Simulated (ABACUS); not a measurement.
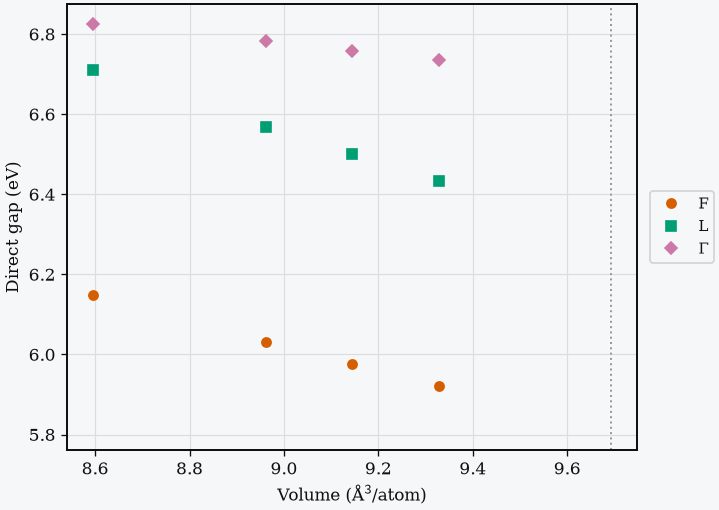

Direct gap at each named k point. In reduced coordinates of the cell that was run, F is (0.5, 0.5, 0) and L is (0.5, 0, 0). One run is left out (dotted line).

System: BN, space group R3m (No. 160), 2 atoms in the primitive cell. The cell is scaled at fixed shape and fractional positions. At 9.14 Å³/atom, a = 2.502 Å, c = 10.119 Å (hexagonal axes). ABACUS 3.10.1; SCAN, SG15 ONCV 1.2 PBE, no spin polarisation, no spin-orbit coupling, 8×8×8 k mesh, 1320 eV cutoff.

| volume | F (eV) | L (eV) | Γ (eV) |
| --- | --- | --- | --- |
| 8.60 Å³/atom | 6.15 | 6.71 | 6.82 |
| 8.96 Å³/atom | 6.03 | 6.57 | 6.78 |
| 9.14 Å³/atom | 5.97 | 6.50 | 6.76 |
| 9.33 Å³/atom | 5.92 | 6.43 | 6.73 |

Fill in the row for 9.69 Å³/atom.

Answer. Fits through the other points against the logarithm of the volume give 5.81 eV at F, 6.30 eV at L and 6.70 eV at Γ (straight lines). The run itself gives 5.81, 6.30 and 6.68 eV, within 0.02 eV of the estimates.

What are the deformation potentials dE/d ln V?

Answer. Straight lines against ln V have slopes of −2.8 eV at F, −3.4 eV at L and −1.2 eV at Γ.

The smallest gap over all k points computed is 4.87, 4.81, 4.79, 4.76 and 4.71 eV in turn; it lies up to 1.28 eV under the lowest value plotted. The potentials were made for another functional. LDA, GGA and most meta-GGA functionals understate gaps. The usual form of BN is layered hexagonal.

Wall-clock times with 2 atoms in the input: SCAN equation of state (4 runs), 22 to 25 s each; SCAN band structure, 35 s. They ran on 4 MPI ranks of Intel Xeon 6975P-C (Granite Rapids). Launch command: `OMP_NUM_THREADS=1 mpirun -np 4 abacus > log`. The times give a sense of scale, and aren't a controlled comparison. The hosts were shared with other jobs.
